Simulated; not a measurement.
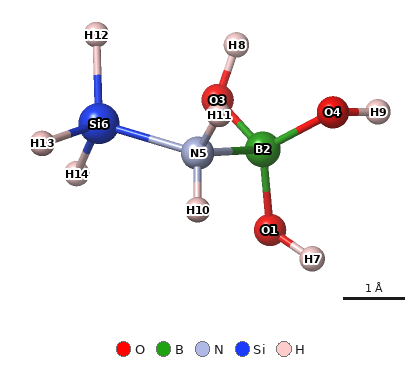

Figure 1. The input geometry (ball-and-stick view, seen at a tilt; atoms are numbered from 1 in the order of the input). Bond lengths as drawn: B–N 1.71 Å, B–O 1.42 to 1.44 Å, H–N 1.01 to 1.02 Å, H–O 0.96 Å, H–Si 1.47 to 1.49 Å and N–Si 1.80 Å.

# Molecular dynamics of BSiNH8O3 (part 1 of 3)

- system: BSiNH8O3, SMILES O[B-](O)(O)[NH2+][SiH3]
- method: RKS r2SCAN-d4/def2-SVP

The geometry comes from this level: PBE0-D4/def2-TZVP. Figures and captions count atoms from 1; the log counts them from 0 in places.

Input file
```yaml
crystal:
  periodic: [false, false, false]
  atoms:
    - {symbol: O, position_ang: [-1.681442, 0.281479, -1.055402]}
    - {symbol: B, position_ang: [-0.941239, 0.235628, 0.155284]}
    - {symbol: O, position_ang: [-0.816094, -1.129013, 0.611933]}
    - {symbol: O, position_ang: [-1.223507, 1.222627, 1.161273]}
    - {symbol: N, position_ang: [0.681714, 0.620772, -0.239512]}
    - {symbol: Si, position_ang: [1.559814, -0.947516, -0.392034]}
    - {symbol: H, position_ang: [-1.993767, 1.169689, -1.231080]}
    - {symbol: H, position_ang: [-0.786462, -1.153382, 1.569286]}
    - {symbol: H, position_ang: [-2.148009, 1.200718, 1.413503]}
    - {symbol: H, position_ang: [0.710216, 1.168844, -1.093290]}
    - {symbol: H, position_ang: [1.052467, 1.204270, 0.505868]}
    - {symbol: H, position_ang: [1.838981, -1.493392, 0.950480]}
    - {symbol: H, position_ang: [2.875894, -0.576233, -0.993326]}
    - {symbol: H, position_ang: [0.858434, -1.833693, -1.334083]}
basis:
  gaussian: {orbitals: def2-SVP}
hamiltonian: {xc: {name: r2SCAN}, dispersion: d4}
md: {timestep: 2 fs, n_steps: 30, ensemble: nvt_langevin, temperature: 1000, initial_velocities: maxwell_boltzmann, friction: 0.01, seed: 99}
```

Launch command:
```bash
dft run in.yaml --threads 4 --pin off --events-out ev --progress --plain --max-ram 11315MiB
```

The program's output
```
Functional definition: r2SCAN
  name "r2SCAN"
  cite "Furness, Kaplan, Ning, Perdew & Sun, J. Phys. Chem. Lett. 11, 8208 (2020) doi:10.1021/acs.jpclett.0c02405"
  cite "Furness, Kaplan, Ning, Perdew & Sun, J. Phys. Chem. Lett. 11, 9248 (2020) doi:10.1021/acs.jpclett.0c03077"
  parent r2scan
  parameter k0 = 0.174
  parameter k1 = 0.065
  parameter a1 = 4.9479
  exchange = r2scan_x(k0 = k0, k1 = k1, a1 = a1)
  correlation = r2scan_c
1415 factors; their error is unknown
mean field evaluation 1: about -16292.3291 eV, gradient 8.8e1 eV
mean field evaluation 2: about -16267.7627 eV, gradient 1.4e2 eV
mean field evaluation 4: about -16305.8726 eV, gradient 8.5e0 eV
mean field evaluation 8: about -16306.0081 eV, gradient 7.4e-2 eV
mean field evaluation 16: about -16305.9395 eV, gradient 1.4e-4 eV
mean field -16305.93947384 eV, -599.2322231010 hartree, gradient 2.5e-5 eV, S^2 0.000000; 0 other end points of the search recorded, 0 dependent functions left out
the calculation of the forces begins
reference -16305.93948488 eV, -599.2322235068 hartree; 29, 29 occupied and 99, 99 virtual orbitals, 1415 factors
md step     0: t =     0.00 fs  T =   928.6 K  F+E_penalty+E_count = -16306.01728730 eV  E_kin = 1.680380 eV  (28 SCF iters)
these checks for a lower state are left out or cut short: starts, cluster_reference, orbital_swaps, neighbouring_geometries, increment
1415 factors; their error is unknown
mean field -16305.66561182 eV, -599.2221588574 hartree, gradient 1.4e-5 eV, S^2 0.000000; 0 other end points of the search recorded, 0 dependent functions left out
the calculation of the forces begins
reference -16305.66562281 eV, -599.2221592611 hartree; 29, 29 occupied and 99, 99 virtual orbitals, 1415 factors
md step     1: t =     2.00 fs  T =   850.7 K  F+E_penalty+E_count = -16305.74368381 eV  E_kin = 1.539460 eV  (28 SCF iters, 5 dispersion substeps)
[... from here on the SCF iterations and repeated set-up lines of each step are left out, up to the last step ...]
md step     2: t =     4.00 fs  T =   677.8 K  F+E_penalty+E_count = -16305.49817925 eV  E_kin = 1.226511 eV  (29 SCF iters, 5 dispersion substeps)
md step     3: t =     6.00 fs  T =   617.0 K  F+E_penalty+E_count = -16305.41212533 eV  E_kin = 1.116481 eV  (29 SCF iters, 5 dispersion substeps)
md step     4: t =     8.00 fs  T =   513.5 K  F+E_penalty+E_count = -16305.31759153 eV  E_kin = 0.929294 eV  (29 SCF iters, 5 dispersion substeps)
md step     5: t =    10.00 fs  T =   406.6 K  F+E_penalty+E_count = -16305.06991130 eV  E_kin = 0.735818 eV  (29 SCF iters, 5 dispersion substeps)
md step     6: t =    12.00 fs  T =   314.7 K  F+E_penalty+E_count = -16305.03564948 eV  E_kin = 0.569453 eV  (29 SCF iters, 5 dispersion substeps)
md step     7: t =    14.00 fs  T =   414.9 K  F+E_penalty+E_count = -16305.19021270 eV  E_kin = 0.750803 eV  (29 SCF iters, 5 dispersion substeps)
md step     8: t =    16.00 fs  T =   439.2 K  F+E_penalty+E_count = -16305.14339729 eV  E_kin = 0.794799 eV  (30 SCF iters, 5 dispersion substeps)
md step     9: t =    18.00 fs  T =   429.4 K  F+E_penalty+E_count = -16305.10235807 eV  E_kin = 0.777107 eV  (29 SCF iters, 5 dispersion substeps)
md step    10: t =    20.00 fs  T =   464.5 K  F+E_penalty+E_count = -16305.10869141 eV  E_kin = 0.840634 eV  (29 SCF iters, 5 dispersion substeps)
md step    11: t =    22.00 fs  T =   559.1 K  F+E_penalty+E_count = -16305.19238651 eV  E_kin = 1.011812 eV  (30 SCF iters, 5 dispersion substeps)
md step    12: t =    24.00 fs  T =   493.5 K  F+E_penalty+E_count = -16305.00675004 eV  E_kin = 0.892999 eV  (30 SCF iters, 5 dispersion substeps)
md step    13: t =    26.00 fs  T =   509.4 K  F+E_penalty+E_count = -16305.00895754 eV  E_kin = 0.921885 eV  (29 SCF iters, 5 dispersion substeps)
md step    14: t =    28.00 fs  T =   475.1 K  F+E_penalty+E_count = -16304.97378597 eV  E_kin = 0.859676 eV  (29 SCF iters, 5 dispersion substeps)
md step    15: t =    30.00 fs  T =   509.5 K  F+E_penalty+E_count = -16305.14086500 eV  E_kin = 0.921928 eV  (30 SCF iters, 5 dispersion substeps)
md step    16: t =    32.00 fs  T =   470.4 K  F+E_penalty+E_count = -16305.04931731 eV  E_kin = 0.851264 eV  (30 SCF iters, 5 dispersion substeps)
md step    17: t =    34.00 fs  T =   489.9 K  F+E_penalty+E_count = -16305.05231426 eV  E_kin = 0.886602 eV  (29 SCF iters, 5 dispersion substeps)
md step    18: t =    36.00 fs  T =   560.8 K  F+E_penalty+E_count = -16305.15359127 eV  E_kin = 1.014889 eV  (29 SCF iters, 5 dispersion substeps)
md step    19: t =    38.00 fs  T =   649.6 K  F+E_penalty+E_count = -16305.37061017 eV  E_kin = 1.175596 eV  (29 SCF iters, 5 dispersion substeps)
md step    20: t =    40.00 fs  T =   643.3 K  F+E_penalty+E_count = -16305.29493231 eV  E_kin = 1.164076 eV  (29 SCF iters, 5 dispersion substeps)
md step    21: t =    42.00 fs  T =   623.3 K  F+E_penalty+E_count = -16305.18163940 eV  E_kin = 1.128039 eV  (29 SCF iters, 5 dispersion substeps)
md step    22: t =    44.00 fs  T =   659.2 K  F+E_penalty+E_count = -16305.14154888 eV  E_kin = 1.192972 eV  (29 SCF iters, 5 dispersion substeps)
md step    23: t =    46.00 fs  T =   616.7 K  F+E_penalty+E_count = -16305.19438198 eV  E_kin = 1.116023 eV  (29 SCF iters, 5 dispersion substeps)
md step    24: t =    48.00 fs  T =   486.5 K  F+E_penalty+E_count = -16305.08547420 eV  E_kin = 0.880364 eV  (29 SCF iters, 5 dispersion substeps)
md step    25: t =    50.00 fs  T =   505.0 K  F+E_penalty+E_count = -16305.14995374 eV  E_kin = 0.913897 eV  (29 SCF iters, 5 dispersion substeps)
md step    26: t =    52.00 fs  T =   540.0 K  F+E_penalty+E_count = -16305.26554912 eV  E_kin = 0.977128 eV  (29 SCF iters, 5 dispersion substeps)
md step    27: t =    54.00 fs  T =   523.9 K  F+E_penalty+E_count = -16305.20440509 eV  E_kin = 0.948061 eV  (29 SCF iters, 5 dispersion substeps)
md step    28: t =    56.00 fs  T =   588.7 K  F+E_penalty+E_count = -16305.16586599 eV  E_kin = 1.065305 eV  (30 SCF iters, 5 dispersion substeps)
md step    29: t =    58.00 fs  T =   646.6 K  F+E_penalty+E_count = -16305.14677373 eV  E_kin = 1.170153 eV  (30 SCF iters, 5 dispersion substeps)
these checks for a lower state are left out or cut short: starts, cluster_reference, orbital_swaps, neighbouring_geometries, increment
1415 factors; their error is unknown
mean field -16305.08309095 eV, -599.2007516102 hartree, gradient 9.9e-6 eV, S^2 0.000000; 0 other end points of the search recorded, 0 dependent functions left out
the calculation of the forces begins
reference -16305.08310232 eV, -599.2007520280 hartree; 29, 29 occupied and 99, 99 virtual orbitals, 1415 factors
1415 factors; their error is unknown
mean field evaluation 256: about -16305.1450 eV, gradient 3.8e-1 eV
mean field -16305.08309095 eV, -599.2007516102 hartree, gradient 1.1e-5 eV, S^2 0.000000; 1 other end points of the search recorded, 0 dependent functions left out
the calculation of the forces begins
reference -16305.08310232 eV, -599.2007520280 hartree; 29, 29 occupied and 99, 99 virtual orbitals, 1415 factors
md step    30: t =    60.00 fs  T =   712.3 K  F+E_penalty+E_count = -16305.15941555 eV  E_kin = 1.289058 eV  (30 SCF iters, 5 dispersion substeps)
```

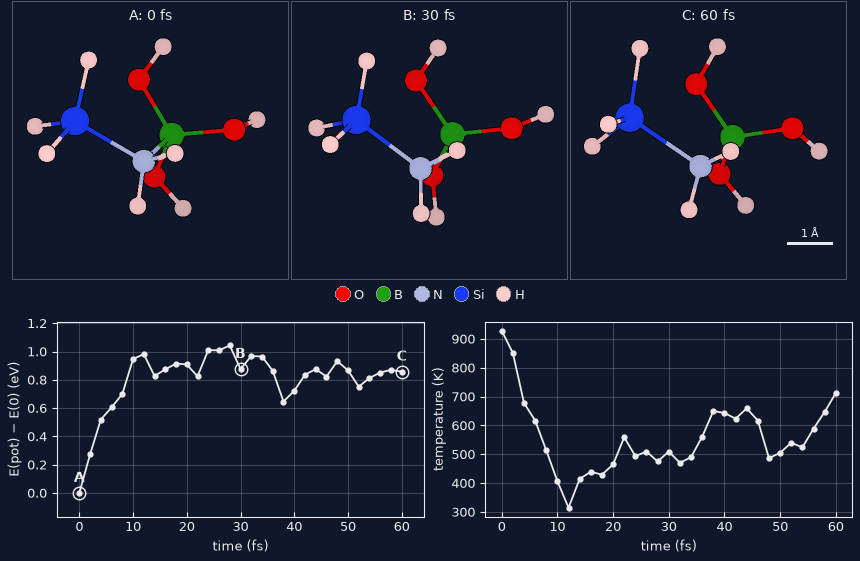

Figure 2. Frames of the molecular dynamics (ball-and-stick, seen at a tilt) above the curves, on which the letters mark them. The trajectory kept here has 31 frames over 60 fs. The temperature starts at 929 K, ranges from 315 to 929 K and averages 577 K over the second half. The potential energy ends 0.858 eV above its first value. After an unweighted best fit of the last frame on the first, the root-mean-square displacement is 0.34 Å, and H9 has moved furthest (0.55 Å).

```
Total energy: -16305.15942692 eV, -599.2035569053 hartree
Atom 0 at    -1.778975    -0.156573    -1.208809 Å, force     1.325748    -1.783158    -0.098857 eV/Å
Atom 1 at    -1.037746     0.101873    -0.058900 Å, force    -0.343296    -0.605156     0.170173 eV/Å
Atom 2 at    -0.520143    -1.084292     0.563206 Å, force     0.126876    -0.074610    -0.505536 eV/Å
Atom 3 at    -1.563856     1.036175     0.815635 Å, force    -1.508273     1.642338     0.409431 eV/Å
Atom 4 at     0.749566     0.784943    -0.410490 Å, force     1.475465    -1.027655    -0.599275 eV/Å
Atom 5 at     1.834709    -0.793516    -0.186369 Å, force    -0.468813     0.870253     1.425510 eV/Å
Atom 6 at    -2.253699     0.555706    -1.572538 Å, force    -0.745208     1.516246    -0.636220 eV/Å
Atom 7 at    -0.836351    -1.262271     1.457196 Å, force    -0.033388     0.284856    -0.160057 eV/Å
Atom 8 at    -2.418594     1.429772     0.477748 Å, force     1.574365    -0.708853     0.594403 eV/Å
Atom 9 at     1.135242     1.302438    -1.247950 Å, force    -0.756884    -0.539819     0.866255 eV/Å
Atom 10 at     0.938566     1.392285     0.387355 Å, force    -0.157748     0.273186     0.136508 eV/Å
Atom 11 at     1.838190    -1.436905     1.250372 Å, force    -0.164606     0.325747    -1.320927 eV/Å
Atom 12 at     3.328680    -0.324596    -0.074915 Å, force    -0.860718    -0.102093    -0.841440 eV/Å
Atom 13 at     1.403430    -1.525139    -1.437835 Å, force     0.536481    -0.071282     0.560032 eV/Å
Dipole moment:     0.066954     0.561523    -0.083212 e Å
```

Trajectory as extended XYZ (Å, eV, eV/Å), 31 frames, from step=0 to step=30
```
14
Properties=species:S:1:pos:R:3:forces:R:3 step=0 time_fs=0.0 energy=-16306.01729 temperature=928.6
O    -1.6814    0.2815   -1.0554    0.0825  -0.3061  -0.0027
B    -0.9412    0.2356    0.1553   -0.2955   0.1303   0.0403
O    -0.8161   -1.1290    0.6119    0.0108  -0.1112  -0.2854
O    -1.2235    1.2226    1.1613    0.3807   0.0704  -0.0379
N     0.6817    0.6208   -0.2395   -0.0985  -0.0830   0.0247
Si    1.5598   -0.9475   -0.3920    0.0345  -0.2509   0.0273
H    -1.9938    1.1697   -1.2311   -0.0541   0.2550  -0.0131
H    -0.7865   -1.1534    1.5693    0.0056   0.0125   0.2878
H    -2.1480    1.2007    1.4135   -0.2863  -0.0739   0.0401
H     0.7102    1.1688   -1.0933   -0.0072   0.2158  -0.2717
H     1.0525    1.2043    0.5059    0.0956   0.2272   0.2308
H     1.8390   -1.4934    0.9505    0.0490  -0.0465   0.1107
H     2.8759   -0.5762   -0.9933    0.1246   0.0374  -0.0554
H     0.8584   -1.8337   -1.3341   -0.0415  -0.0770  -0.0955
14
Properties=species:S:1:pos:R:3:forces:R:3 step=1 time_fs=2.0 energy=-16305.74368 temperature=850.7
O    -1.6822    0.2541   -1.0634   -0.1595   0.7938   0.0529
B    -0.9688    0.2035    0.1806   -0.0653   1.2358  -1.2791
O    -0.8121   -1.1271    0.6037   -0.2231  -0.7331  -0.1793
O    -1.2219    1.2247    1.1440   -0.1241  -0.0721   0.2908
N     0.6760    0.6482   -0.2268    0.1318  -1.0868  -1.6062
Si    1.5670   -0.9367   -0.3943   -1.2720  -0.2299   2.5566
H    -1.9005    1.1860   -1.2986    0.2693  -1.0265   0.3802
H    -0.6868   -1.1492    1.5463    0.0604  -0.1033   0.7066
H    -2.1365    1.1408    1.4294   -0.2078   0.0748   0.1405
H     0.7806    1.1947   -1.0872   -0.3312  -0.0207  -0.0311
H     1.0778    1.2149    0.4765    0.5622   0.9156   1.3969
H     1.8023   -1.4426    1.0621    0.0377   0.3190  -1.1499
H     2.7926   -0.6206   -1.0062    1.8064   0.4915  -0.7197
H     0.8794   -1.8525   -1.2579   -0.4849  -0.5582  -0.5594
14
Properties=species:S:1:pos:R:3:forces:R:3 step=2 time_fs=4.0 energy=-16305.49818 temperature=677.8
O    -1.6822    0.2269   -1.0717    0.0635   0.5789   0.3256
B    -0.9912    0.1766    0.1969    0.0777   2.1288  -2.2446
O    -0.8086   -1.1301    0.5930    0.1067  -1.3650   2.0237
O    -1.2170    1.2281    1.1267   -1.3834  -0.4697   0.7923
N     0.6712    0.6729   -0.2232    1.6004   0.0398  -1.0438
Si    1.5719   -0.9279   -0.3941   -1.7204  -0.2444   2.9940
H    -1.7898    1.1599   -1.3596    0.0697  -0.8802   0.4347
H    -0.5847   -1.1447    1.5552   -0.3293  -0.1100  -1.0571
H    -2.1343    1.0668    1.4424    0.6477   0.4201  -0.0268
H     0.8367    1.2253   -1.0944   -0.5793  -0.3835   0.5659
H     1.1119    1.2590    0.5037   -0.2866  -0.2890  -0.0041
H     1.7823   -1.3855    1.1288    0.1231   0.3702  -1.6652
H     2.7747   -0.6579   -1.0547    1.9828   0.5381  -0.7536
H     0.8791   -1.9024   -1.2132   -0.3726  -0.3342  -0.3412
14
Properties=species:S:1:pos:R:3:forces:R:3 step=3 time_fs=6.0 energy=-16305.41213 temperature=617.0
O    -1.6846    0.2018   -1.0806    0.3078  -0.9147   1.1336
B    -1.0115    0.1623    0.2048    0.3012   2.1867  -2.8912
O    -0.8054   -1.1386    0.5852    0.2462  -1.2974   2.3012
O    -1.2175    1.2302    1.1124   -1.2403  -0.7408   0.7546
N     0.6703    0.6986   -0.2244    2.3534   0.1120  -0.7000
Si    1.5742   -0.9205   -0.3908   -1.0188  -0.3330   1.6313
H    -1.6705    1.0955   -1.4015   -0.1625   0.7369  -0.1540
H    -0.4992   -1.1372    1.5270   -0.4960  -0.2117  -1.0397
H    -2.1019    0.9911    1.4484    0.1253   0.6284   0.2946
H     0.8775    1.2351   -1.1010   -0.6578  -0.3178   0.6999
H     1.1343    1.2795    0.5272   -0.6902  -0.7365  -0.7182
H     1.7767   -1.3217    1.1275    0.2166   0.2229  -1.4554
H     2.8248   -0.6878   -1.1191    0.6331   0.2961  -0.0111
H     0.8648   -1.9733   -1.1882    0.0820   0.3688   0.1542
```

Cost: the run behind this (14 atoms in its input) took 81 s of wall time on 4 threads of Arm Neoverse V1. The host was shared, and the program was a development build.
